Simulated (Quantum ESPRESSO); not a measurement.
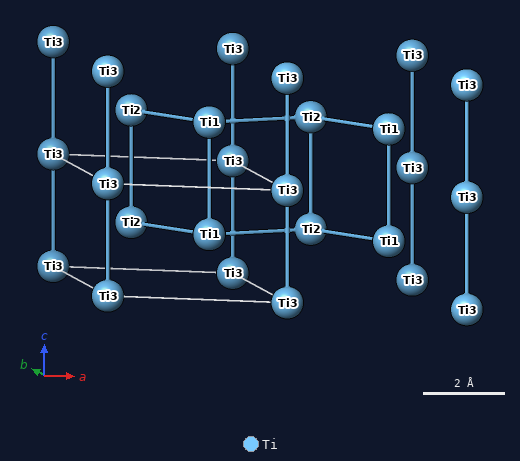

Figure 1. The structure (ball-and-stick view of the cell of the calculation, repeated 2 × 1 × 2, seen slightly off an axis; atoms are numbered from 1 in the order of the input). An atom can appear more than once, as a periodic image.

# Ti: band-structure run (part 1 of 2)

System: Ti (3 atoms in the cell).
Method: Kohn-Sham DFT of a periodic cell, PBE, GBRV 1.5 PBE, no spin polarisation (Quantum ESPRESSO 7.5).

The structure derives from a Materials Project entry.

## The input
```
&CONTROL
  calculation = 'scf'
  prefix = 'pwscf'
  outdir = './tmp'
  pseudo_dir = './pseudo'
  tprnfor = .true.
  tstress = .true.
  disk_io = 'low'
/
&SYSTEM
  ibrav = 0
  celldm(1) = 8
  nat = 3
  ntyp = 1
  ecutwfc = 45
  ecutrho = 360
  nbnd = 26
  occupations = 'smearing'
  smearing = 'fd'
  degauss = 0.00367493
/
&ELECTRONS
  conv_thr = 6d-10
  electron_maxstep = 120
  mixing_beta = 0.5
/
ATOMIC_SPECIES
Ti    47.8670 ti_pbe_v1.4.uspp.F.UPF
CELL_PARAMETERS alat
  1.0788859422929   0.0000000000000   0.0000000000000
 -0.5394429711464   0.9343426338103   0.0000000000000
  0.0000000000000   0.0000000000000   0.6676034539491
ATOMIC_POSITIONS crystal
Ti     0.6666666667    0.3333333333    0.5000000000
Ti     0.3333333333    0.6666666667    0.5000000000
Ti     0.0000000000    0.0000000000    0.0000000000
K_POINTS automatic
7 7 9 0 0 0
```

## File bands.in
```
&CONTROL
  calculation = 'bands'
  prefix = 'pwscf'
  outdir = './tmp'
  pseudo_dir = './pseudo'
  disk_io = 'low'
  verbosity = 'high'
/
&SYSTEM
  ibrav = 0
  celldm(1) = 8
  nat = 3
  ntyp = 1
  ecutwfc = 45
  ecutrho = 360
  nbnd = 26
  occupations = 'smearing'
  smearing = 'fd'
  degauss = 0.00367493
/
&ELECTRONS
  conv_thr = 1d-08
  electron_maxstep = 120
  mixing_beta = 0.5
  diago_full_acc = .true.
  startingwfc = 'random'
/
ATOMIC_SPECIES
Ti    47.8670 ti_pbe_v1.4.uspp.F.UPF
CELL_PARAMETERS alat
  1.0788859422929   0.0000000000000   0.0000000000000
 -0.5394429711464   0.9343426338103   0.0000000000000
  0.0000000000000   0.0000000000000   0.6676034539491
ATOMIC_POSITIONS crystal
Ti     0.6666666667    0.3333333333    0.5000000000
Ti     0.3333333333    0.6666666667    0.5000000000
Ti     0.0000000000    0.0000000000    0.0000000000
K_POINTS crystal
60
 0.0000000000  0.0000000000  0.0000000000 1
 0.1000000000  0.0000000000  0.0000000000 1
 0.2000000000  0.0000000000  0.0000000000 1
 0.3000000000  0.0000000000  0.0000000000 1
 0.4000000000  0.0000000000  0.0000000000 1
 0.5000000000  0.0000000000  0.0000000000 1
 0.4444444444  0.1111111111  0.0000000000 1
 0.3888888889  0.2222222222  0.0000000000 1
 0.3333333333  0.3333333333  0.0000000000 1
 0.2777777778  0.2777777778  0.0000000000 1
 0.2222222222  0.2222222222  0.0000000000 1
 0.1666666667  0.1666666667  0.0000000000 1
 0.1111111111  0.1111111111  0.0000000000 1
 0.0555555556  0.0555555556  0.0000000000 1
 0.0000000000  0.0000000000  0.0000000000 1
 0.0000000000  0.0000000000  0.0625000000 1
 0.0000000000  0.0000000000  0.1250000000 1
 0.0000000000  0.0000000000  0.1875000000 1
 0.0000000000  0.0000000000  0.2500000000 1
 0.0000000000  0.0000000000  0.3125000000 1
 0.0000000000  0.0000000000  0.3750000000 1
 0.0000000000  0.0000000000  0.4375000000 1
 0.0000000000  0.0000000000  0.5000000000 1
 0.0833333333  0.0000000000  0.5000000000 1
 0.1666666667  0.0000000000  0.5000000000 1
 0.2500000000  0.0000000000  0.5000000000 1
 0.3333333333  0.0000000000  0.5000000000 1
 0.4166666667  0.0000000000  0.5000000000 1
 0.5000000000  0.0000000000  0.5000000000 1
 0.4444444444  0.1111111111  0.5000000000 1
 0.3888888889  0.2222222222  0.5000000000 1
 0.3333333333  0.3333333333  0.5000000000 1
 0.2857142857  0.2857142857  0.5000000000 1
 0.2380952381  0.2380952381  0.5000000000 1
 0.1904761905  0.1904761905  0.5000000000 1
 0.1428571429  0.1428571429  0.5000000000 1
 0.0952380952  0.0952380952  0.5000000000 1
 0.0476190476  0.0476190476  0.5000000000 1
 0.0000000000  0.0000000000  0.5000000000 1
 0.5000000000  0.0000000000  0.5000000000 1
 0.5000000000  0.0000000000  0.4444444444 1
 0.5000000000  0.0000000000  0.3888888889 1
 0.5000000000  0.0000000000  0.3333333333 1
 0.5000000000  0.0000000000  0.2777777778 1
 0.5000000000  0.0000000000  0.2222222222 1
 0.5000000000  0.0000000000  0.1666666667 1
 0.5000000000  0.0000000000  0.1111111111 1
 0.5000000000  0.0000000000  0.0555555556 1
 0.5000000000  0.0000000000  0.0000000000 1
 0.3333333333  0.3333333333  0.0000000000 1
 0.3333333333  0.3333333333  0.0500000000 1
 0.3333333333  0.3333333333  0.1000000000 1
 0.3333333333  0.3333333333  0.1500000000 1
 0.3333333333  0.3333333333  0.2000000000 1
 0.3333333333  0.3333333333  0.2500000000 1
 0.3333333333  0.3333333333  0.3000000000 1
 0.3333333333  0.3333333333  0.3500000000 1
 0.3333333333  0.3333333333  0.4000000000 1
 0.3333333333  0.3333333333  0.4500000000 1
 0.3333333333  0.3333333333  0.5000000000 1
```

Machine: 1 thread of Arm Neoverse V1, 24 GiB of memory available, shared host.

Launched with:
```bash
OMP_NUM_THREADS=1 pw.x -in pw.in > pw.out
OMP_NUM_THREADS=1 pw.x -in bands.in > bands.out
```

## The program's output
```
This program is part of the open-source Quantum ESPRESSO suite
     for quantum simulation of materials; please cite
         "P. Giannozzi et al., J. Phys.:Condens. Matter 21 395502 (2009);
         "P. Giannozzi et al., J. Phys.:Condens. Matter 29 465901 (2017);
         "P. Giannozzi et al., J. Chem. Phys. 152 154105 (2020);
          URL
     in publications or presentations arising from this work. More details at

     Message from routine setup:
     using ibrav=0 with symmetry is DISCOURAGED, use correct ibrav instead

     G-vector sticks info
     --------------------
     sticks:   dense  smooth     PW     G-vecs:    dense   smooth      PW
     Sum        1843     925    283                39687    14099    2335

     Using Slab Decomposition

     bravais-lattice index     =            0
     lattice parameter (alat)  =       8.0000  a.u.
     unit-cell volume          =     344.5643 (a.u.)^3
     number of atoms/cell      =            3
     number of atomic types    =            1
     number of electrons       =        36.00
     number of Kohn-Sham states=           26
     kinetic-energy cutoff     =      45.0000  Ry
     charge density cutoff     =     360.0000  Ry
     scf convergence threshold =      6.0E-10
     mixing beta               =       0.5000
     number of iterations used =            8  plain     mixing
     Exchange-correlation=  SLA  PW   PBX  PBC
                           (   1   4   3   4   0   0   0)

     celldm(1)=   8.000000  celldm(2)=   0.000000  celldm(3)=   0.000000
     celldm(4)=   0.000000  celldm(5)=   0.000000  celldm(6)=   0.000000

     crystal axes: (cart. coord. in units of alat)
               a(1) = (   1.078886   0.000000   0.000000 )
               a(2) = (  -0.539443   0.934343   0.000000 )
               a(3) = (   0.000000   0.000000   0.667603 )

     reciprocal axes: (cart. coord. in units 2 pi/alat)
               b(1) = (  0.926882  0.535136 -0.000000 )
               b(2) = (  0.000000  1.070271  0.000000 )
               b(3) = (  0.000000 -0.000000  1.497895 )

     PseudoPot. # 1 for Ti read from file:
     ti_pbe_v1.4.uspp.F.UPF
     Pseudo is Ultrasoft + core correction, Zval = 12.0
     Generated by new atomic code, or converted to UPF format
     Using radial grid of  851 points,  6 beta functions with:
                l(1) =   0
                l(2) =   0
                l(3) =   1
                l(4) =   1
                l(5) =   2
                l(6) =   2
     Q(r) pseudized with  6 coefficients,  rinner =    1.000   1.000   1.000
                                                       1.000   1.000

     atomic species   valence    mass     pseudopotential
     Ti               12.00    47.86700     Ti( 1.00)

     24 Sym. Ops., with inversion, found

   Cartesian axes

     site n.     atom                  positions (alat units)
         1        Ti     tau(   1) = (   0.5394430   0.3114475   0.3338017  )
         2        Ti     tau(   2) = (  -0.0000000   0.6228951   0.3338017  )
         3        Ti     tau(   3) = (   0.0000000   0.0000000   0.0000000  )

     number of k points=    40  Fermi-Dirac smearing, width (Ry)=  0.0037
                       cart. coord. in units 2pi/alat
        k(    1) = (   0.0000000   0.0000000   0.0000000), wk =   0.0045351
        k(    2) = (   0.0000000   0.0000000   0.1664328), wk =   0.0090703
        k(    3) = (   0.0000000   0.0000000   0.3328656), wk =   0.0090703
        k(    4) = (   0.0000000   0.0000000   0.4992984), wk =   0.0090703
        k(    5) = (   0.0000000   0.0000000   0.6657312), wk =   0.0090703
        k(    6) = (   0.0000000   0.1528959   0.0000000), wk =   0.0272109
        k(    7) = (   0.0000000   0.1528959   0.1664328), wk =   0.0544218
        k(    8) = (   0.0000000   0.1528959   0.3328656), wk =   0.0544218
        k(    9) = (   0.0000000   0.1528959   0.4992984), wk =   0.0544218
        k(   10) = (   0.0000000   0.1528959   0.6657312), wk =   0.0544218
        k(   11) = (   0.0000000   0.3057918   0.0000000), wk =   0.0272109
        k(   12) = (   0.0000000   0.3057918   0.1664328), wk =   0.0544218
        k(   13) = (   0.0000000   0.3057918   0.3328656), wk =   0.0544218
        k(   14) = (   0.0000000   0.3057918   0.4992984), wk =   0.0544218
        k(   15) = (   0.0000000   0.3057918   0.6657312), wk =   0.0544218
        k(   16) = (   0.0000000   0.4586877   0.0000000), wk =   0.0272109
        k(   17) = (   0.0000000   0.4586877   0.1664328), wk =   0.0544218
        k(   18) = (   0.0000000   0.4586877   0.3328656), wk =   0.0544218
        k(   19) = (   0.0000000   0.4586877   0.4992984), wk =   0.0544218
        k(   20) = (   0.0000000   0.4586877   0.6657312), wk =   0.0544218
        k(   21) = (   0.1324117   0.2293438   0.0000000), wk =   0.0272109
        k(   22) = (   0.1324117   0.2293438   0.1664328), wk =   0.0544218
        k(   23) = (   0.1324117   0.2293438   0.3328656), wk =   0.0544218
        k(   24) = (   0.1324117   0.2293438   0.4992984), wk =   0.0544218
        k(   25) = (   0.1324117   0.2293438   0.6657312), wk =   0.0544218
        k(   26) = (   0.1324117   0.3822397   0.0000000), wk =   0.0544218
        k(   27) = (   0.1324117   0.3822397   0.1664328), wk =   0.1088435
        k(   28) = (   0.1324117   0.3822397   0.3328656), wk =   0.1088435
        k(   29) = (   0.1324117   0.3822397   0.4992984), wk =   0.1088435
        k(   30) = (   0.1324117   0.3822397   0.6657312), wk =   0.1088435
        k(   31) = (   0.1324117   0.5351356   0.0000000), wk =   0.0272109
        k(   32) = (   0.1324117   0.5351356   0.1664328), wk =   0.0544218
        k(   33) = (   0.1324117   0.5351356   0.3328656), wk =   0.0544218
        k(   34) = (   0.1324117   0.5351356   0.4992984), wk =   0.0544218
        k(   35) = (   0.1324117   0.5351356   0.6657312), wk =   0.0544218
        k(   36) = (   0.2648234   0.4586877   0.0000000), wk =   0.0272109
        k(   37) = (   0.2648234   0.4586877   0.1664328), wk =   0.0544218
        k(   38) = (   0.2648234   0.4586877   0.3328656), wk =   0.0544218
        k(   39) = (   0.2648234   0.4586877   0.4992984), wk =   0.0544218
        k(   40) = (   0.2648234   0.4586877   0.6657312), wk =   0.0544218

     Dense  grid:    39687 G-vectors     FFT dimensions: (  54,  54,  36)

     Smooth grid:    14099 G-vectors     FFT dimensions: (  40,  40,  24)

     Check: negative core charge=   -0.000017

     Initial potential from superposition of free atoms

     starting charge      32.9999, renormalised to      36.0000

     negative rho (up, down):  2.786E-03 0.000E+00
     Starting wfcs are   30 randomized atomic wfcs

     Self-consistent Calculation

     iteration #  1     ecut=    45.00 Ry     beta= 0.50
     Davidson diagonalization with overlap
     ethr =  1.00E-02,  avg # of iterations =  4.0

     negative rho (up, down):  3.658E-03 0.000E+00

     total energy              =    -357.30076809 Ry
     estimated scf accuracy    <       1.86530831 Ry

     iteration #  2     ecut=    45.00 Ry     beta= 0.50
     Davidson diagonalization with overlap
     ethr =  5.18E-03,  avg # of iterations =  2.5

     negative rho (up, down):  2.446E-03 0.000E+00

     total energy              =    -357.65983113 Ry
     estimated scf accuracy    <       0.16013581 Ry

     iteration #  3     ecut=    45.00 Ry     beta= 0.50
     Davidson diagonalization with overlap
     ethr =  4.45E-04,  avg # of iterations =  5.6

     negative rho (up, down):  2.211E-03 0.000E+00

     total energy              =    -357.40743672 Ry
     estimated scf accuracy    <       6.32110021 Ry

     iteration #  4     ecut=    45.00 Ry     beta= 0.50
     Davidson diagonalization with overlap
     ethr =  4.45E-04,  avg # of iterations =  4.5

     negative rho (up, down):  1.896E-03 0.000E+00

     total energy              =    -357.75286461 Ry
     estimated scf accuracy    <       0.00616614 Ry

     iteration #  5     ecut=    45.00 Ry     beta= 0.50
     Davidson diagonalization with overlap
     ethr =  1.71E-05,  avg # of iterations =  4.7

     negative rho (up, down):  1.768E-03 0.000E+00

     total energy              =    -357.75374783 Ry
     estimated scf accuracy    <       0.00107320 Ry

     iteration #  6     ecut=    45.00 Ry     beta= 0.50
     Davidson diagonalization with overlap
     ethr =  2.98E-06,  avg # of iterations =  2.8

     negative rho (up, down):  1.746E-03 0.000E+00

     total energy              =    -357.75386761 Ry
     estimated scf accuracy    <       0.00006952 Ry

     iteration #  7     ecut=    45.00 Ry     beta= 0.50
     Davidson diagonalization with overlap
     ethr =  1.93E-07,  avg # of iterations =  3.9

     negative rho (up, down):  1.741E-03 0.000E+00

     total energy              =    -357.75387806 Ry
     estimated scf accuracy    <       0.00001718 Ry

     iteration #  8     ecut=    45.00 Ry     beta= 0.50
     Davidson diagonalization with overlap
     ethr =  4.77E-08,  avg # of iterations =  2.5

     negative rho (up, down):  1.741E-03 0.000E+00

     total energy              =    -357.75388029 Ry
     estimated scf accuracy    <       0.00000123 Ry

     iteration #  9     ecut=    45.00 Ry     beta= 0.50
     Davidson diagonalization with overlap
     ethr =  3.42E-09,  avg # of iterations =  4.6

     negative rho (up, down):  1.741E-03 0.000E+00

     total energy              =    -357.75388062 Ry
     estimated scf accuracy    <       0.00000001 Ry

     iteration # 10     ecut=    45.00 Ry     beta= 0.50
     Davidson diagonalization with overlap
     ethr =  3.51E-11,  avg # of iterations =  4.3

     negative rho (up, down):  1.741E-03 0.000E+00

     total energy              =    -357.75388063 Ry
     estimated scf accuracy    <          3.7E-09 Ry

     iteration # 11     ecut=    45.00 Ry     beta= 0.50
     Davidson diagonalization with overlap
     ethr =  1.03E-11,  avg # of iterations =  2.3

     negative rho (up, down):  1.741E-03 0.000E+00

     total energy              =    -357.75388063 Ry
     estimated scf accuracy    <          9.5E-10 Ry

     iteration # 12     ecut=    45.00 Ry     beta= 0.50
     Davidson diagonalization with overlap
     ethr =  2.64E-12,  avg # of iterations =  2.3

     negative rho (up, down):  1.741E-03 0.000E+00

     End of self-consistent calculation

          k = 0.0000 0.0000 0.0000 (  1757 PWs)   bands (ev):

   -43.2331 -42.9742 -42.8062 -19.5595 -19.5595 -19.4577 -19.4577 -19.1685
   -18.9672 -18.8844 -18.8527 -18.8527   7.5102  11.6520  12.8995  12.8995
    12.9905  12.9905  13.5915  14.3014  14.9130  14.9130  15.4386  15.4387
    15.5356  15.5356

          k = 0.0000 0.0000 0.1664 (  1739 PWs)   bands (ev):

   -43.2250 -42.9691 -42.7999 -19.5478 -19.5478 -19.4504 -19.4504 -19.2186
   -19.0282 -18.9352 -18.8536 -18.8536   7.7896  11.8650  12.7172  12.7172
    12.8589  12.8589  13.9586  14.5399  14.8339  14.8339  15.3911  15.3911
    15.7247  15.7247

          k = 0.0000 0.0000 0.3329 (  1739 PWs)   bands (ev):

   -43.2043 -42.9562 -42.7840 -19.5177 -19.5177 -19.4318 -19.4318 -19.3431
   -19.1818 -19.0624 -18.8565 -18.8565   8.5760  12.2788  12.2788  12.3376
    12.5439  12.5439  14.7885  14.7885  14.9863  15.2057  15.2057  15.2370
    16.0611  16.0611

          k = 0.0000 0.0000 0.4993 (  1764 PWs)   bands (ev):
```

Cost: the PBE band structure behind this (3 atoms in its input) took 96 s of wall time on one thread of Arm Neoverse V1. The machine was shared with other jobs, which can slow a run.
